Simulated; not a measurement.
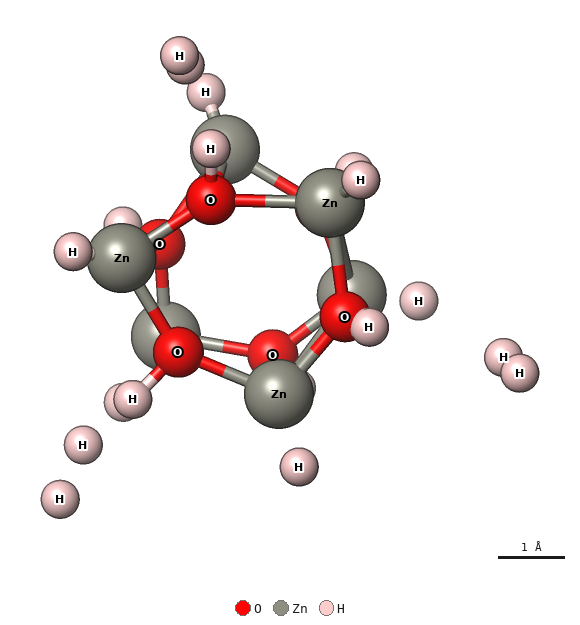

Figure 1. The input geometry (ball-and-stick view, seen at a tilt). Sticks mark near contacts. Bond lengths as drawn: H–H 0.58 to 0.72 Å, H–O 0.48 to 1.01 Å, H–Zn 0.87 to 1.08 Å, O–Zn 1.47 to 1.86 Å and Zn–Zn 2.36 to 2.43 Å.

Zn6H18O6: single-point calculation

Zn6H18O6 (Zn6O6 wurtzite hole sphere), computed with RKS wB97X-V/cc-pVDZ.

Some settings of this run were made unusual or wrong on purpose. The geometry comes from this level: PBE-D4/def2-SVP.

## Input
```yaml
crystal:
  periodic: [false, false, false]
  atoms:
    - {symbol: O, position_ang: [-0.016162, -1.625133, -0.732085]}
    - {symbol: Zn, position_ang: [-1.669698, -0.944335, -0.688438]}
    - {symbol: Zn, position_ang: [-0.010157, -1.631868, 0.944203]}
    - {symbol: O, position_ang: [-1.224666, -0.811223, 0.896593]}
    - {symbol: O, position_ang: [-1.216476, 0.826471, -0.622023]}
    - {symbol: Zn, position_ang: [-1.652016, 0.826242, 1.109368]}
    - {symbol: Zn, position_ang: [1.407489, -0.955615, -0.811569]}
    - {symbol: O, position_ang: [1.210544, -0.703051, 0.889486]}
    - {symbol: O, position_ang: [1.205013, 0.700466, -0.734380]}
    - {symbol: Zn, position_ang: [-0.003352, 1.918441, -0.806325]}
    - {symbol: Zn, position_ang: [1.415622, 0.953173, 1.098913]}
    - {symbol: O, position_ang: [0.001660, 1.410652, 0.894449]}
    - {symbol: H, position_ang: [0.048770, -4.132809, -0.274017]}
    - {symbol: H, position_ang: [-0.014734, -2.029219, -0.991968]}
    - {symbol: H, position_ang: [-2.313121, -1.311997, -1.476903]}
    - {symbol: H, position_ang: [0.078947, -4.437859, -0.921223]}
    - {symbol: H, position_ang: [-0.011173, -2.647427, 1.775912]}
    - {symbol: H, position_ang: [-1.764768, -1.172371, 1.496165]}
    - {symbol: H, position_ang: [-2.066588, 1.029482, -0.978174]}
    - {symbol: H, position_ang: [-3.075076, 1.751006, -0.286875]}
    - {symbol: H, position_ang: [-3.306706, 1.870757, -0.803211]}
    - {symbol: H, position_ang: [-2.293167, 1.336823, 1.784952]}
    - {symbol: H, position_ang: [2.281032, -1.549721, -1.493158]}
    - {symbol: H, position_ang: [1.749995, -1.186208, 1.485011]}
    - {symbol: H, position_ang: [2.050078, 1.185050, -0.994626]}
    - {symbol: H, position_ang: [3.089256, 1.736722, -0.326781]}
    - {symbol: H, position_ang: [-0.002424, 2.658484, -1.270491]}
    - {symbol: H, position_ang: [2.681559, 1.320728, 1.518375]}
    - {symbol: H, position_ang: [3.876923, 1.859516, -0.927082]}
    - {symbol: H, position_ang: [0.005474, 2.033806, 1.492406]}
basis:
  gaussian: {orbitals: cc-pVDZ, fitting: {mean_field: def2-universal-jkfit}}
hamiltonian: {xc: {name: wB97X-V}, pseudopotentials: {relativity: scalar}}
output: {forces: true}
```

Machine: 2 CPU threads, shared host.

Launch command:
```bash
dft run in.yaml --threads 2 --pin off --events-out ev --progress --plain --max-ram 32768MiB --backend cuda --devices 0, --max-vram 18GiB
```

## The program's output
```
Functional definition: wB97X-V
  name "wB97X-V"
  cite "Mardirossian & Head-Gordon, Phys. Chem. Chem. Phys. 16, 9904 (2014) doi:10.1039/C3CP54374A"
  cite "Becke, J. Chem. Phys. 107, 8554 (1997) doi:10.1063/1.475007"
  cite "Vydrov & Van Voorhis, J. Chem. Phys. 133, 244103 (2010) doi:10.1063/1.3521275"
  parameter omega = 0.3/bohr
  parameter cx = 0.167
  parameter cx1 = 0.603
  parameter cx2 = 1.194
  parameter css0 = 0.556
  parameter css1 = -0.257
  parameter cos0 = 1.219
  parameter cos1 = -1.850
  parameter b = 6.0
  parameter c = 0.01
  exchange = spin_sum(e_x_unif_sr(omega)*poly(b97_u_x, 1 - cx, cx1, cx2)) + cx*exact_x_sr(omega) + exact_x_lr(omega)
  correlation = spin_sum(e_c_pw_same_spin*poly(b97_u_same, css0, css1))
      + integral(e_c_pw_opposite_spin*poly(b97_u_opposite, cos0, cos1)) + vv10(b, c)
2370 factors; integrals over basis functions are off by at most 3.3e-1 eV
2370 factors; integrals over basis functions are off by at most 4.6e-7 eV
mean field evaluation 1: about -305134.1732 eV, gradient 1.3e2 eV
mean field evaluation 2: about -305130.1185 eV, gradient 1.6e2 eV
mean field evaluation 4: about -305159.0348 eV, gradient 8.9e0 eV
mean field evaluation 8: about -305159.1559 eV, gradient 6.4e-1 eV
mean field evaluation 16: about -305159.1569 eV, gradient 9.4e-4 eV
mean field -305159.15693231 eV, -11214.3921729569 hartree, gradient 3.9e-5 eV, S^2 0.000000; 0 other end points of the search recorded, 0 dependent functions left out
the calculation of the forces begins
reference -305159.15692784 eV, -11214.3921727924 hartree; 123, 123 occupied and 309, 309 virtual orbitals, 2370 factors
Total energy: -305159.15692784 eV, -11214.3921727924 hartree
Relativity: scalar
Atom 0 at    -0.016162    -1.625133    -0.732085 Å, force    -8.044119   158.102882    97.736351 eV/Å
Atom 1 at    -1.669698    -0.944335    -0.688438 Å, force     3.509297     2.950000     3.130183 eV/Å
Atom 2 at    -0.010157    -1.631868     0.944203 Å, force     5.804516   -19.990711     7.913905 eV/Å
Atom 3 at    -1.224666    -0.811223     0.896593 Å, force   -14.434522     8.720421     5.360649 eV/Å
Atom 4 at    -1.216476     0.826471    -0.622023 Å, force    -6.735591    -3.585847    -5.305315 eV/Å
Atom 5 at    -1.652016     0.826242     1.109368 Å, force     5.507601    -4.117774    -6.262725 eV/Å
Atom 6 at     1.407489    -0.955615    -0.811569 Å, force     9.630692     0.789698    -5.071332 eV/Å
Atom 7 at     1.210544    -0.703051     0.889486 Å, force    12.228667     2.242882     6.792560 eV/Å
Atom 8 at     1.205013     0.700466    -0.734380 Å, force     5.957263     4.640576    -5.822988 eV/Å
Atom 9 at    -0.003352     1.918441    -0.806325 Å, force     1.669573   -29.547837    18.732287 eV/Å
Atom 10 at     1.415622     0.953173     1.098913 Å, force    16.814107     0.737201     5.814857 eV/Å
Atom 11 at     0.001660     1.410652     0.894449 Å, force   -11.190500     3.360076     2.045565 eV/Å
Atom 12 at     0.048770    -4.132809    -0.274017 Å, force    -0.075308     0.692531     1.691791 eV/Å
Atom 13 at    -0.014734    -2.029219    -0.991968 Å, force     0.183067  -166.765754  -107.428394 eV/Å
Atom 14 at    -2.313121    -1.311997    -1.476903 Å, force   -11.541574    -6.282627   -13.211642 eV/Å
Atom 15 at     0.078947    -4.437859    -0.921223 Å, force     0.071622    -0.807722    -1.746090 eV/Å
Atom 16 at    -0.011173    -2.647427     1.775912 Å, force     0.078093    -4.812624     3.654562 eV/Å
Atom 17 at    -1.764768    -1.172371     1.496165 Å, force    -3.909038    -2.487476     3.945103 eV/Å
Atom 18 at    -2.066588     1.029482    -0.978174 Å, force    -0.637839     0.770329    -1.668010 eV/Å
Atom 19 at    -3.075076     1.751006    -0.286875 Å, force     3.824627    -1.895042    10.682502 eV/Å
Atom 20 at    -3.306706     1.870757    -0.803211 Å, force    -5.337121     2.759713   -10.857800 eV/Å
Atom 21 at    -2.293167     1.336823     1.784952 Å, force   -12.576899     9.589448    12.921311 eV/Å
Atom 22 at     2.281032    -1.549721    -1.493158 Å, force     5.598612    -3.630570    -4.041412 eV/Å
Atom 23 at     1.749995    -1.186208     1.485011 Å, force     1.847309    -0.532121     1.093126 eV/Å
Atom 24 at     2.050078     1.185050    -0.994626 Å, force    -1.189501    -1.094377    -0.708734 eV/Å
Atom 25 at     3.089256     1.736722    -0.326781 Å, force     4.292830     0.969680    -2.166933 eV/Å
Atom 26 at    -0.002424     2.658484    -1.270491 Å, force     0.215825    42.370581   -26.114138 eV/Å
Atom 27 at     2.681559     1.320728     1.518375 Å, force     2.645283     0.994567     1.337765 eV/Å
Atom 28 at     3.876923     1.859516    -0.927082 Å, force    -3.408639    -0.508760     2.243309 eV/Å
Atom 29 at     0.005474     2.033806     1.492406 Å, force    -0.798331     6.368659     5.309685 eV/Å
Dipole moment:    -0.522075     0.178983     0.387528 e Å
```

## Outcome

```csv
quantity,value
outcome,converged
total energy,−305159.1569 eV
SCF solution under orbital rotations,stable
largest force (length of the vector),198.373 eV/Å
dipole moment,3.24 D
wall time,23 s (CPU time 27 s)
peak memory,1.6 GiB
```

## What went wrong

A setting was made wrong on purpose: squeeze. The run converged all the same; its numbers are those of the faulty input and shouldn't be used.

Hardware used: one NVIDIA H100 GPU, with 2 threads of AMD EPYC 7R13. The machine and GPU were shared with other jobs. The program was a development build.
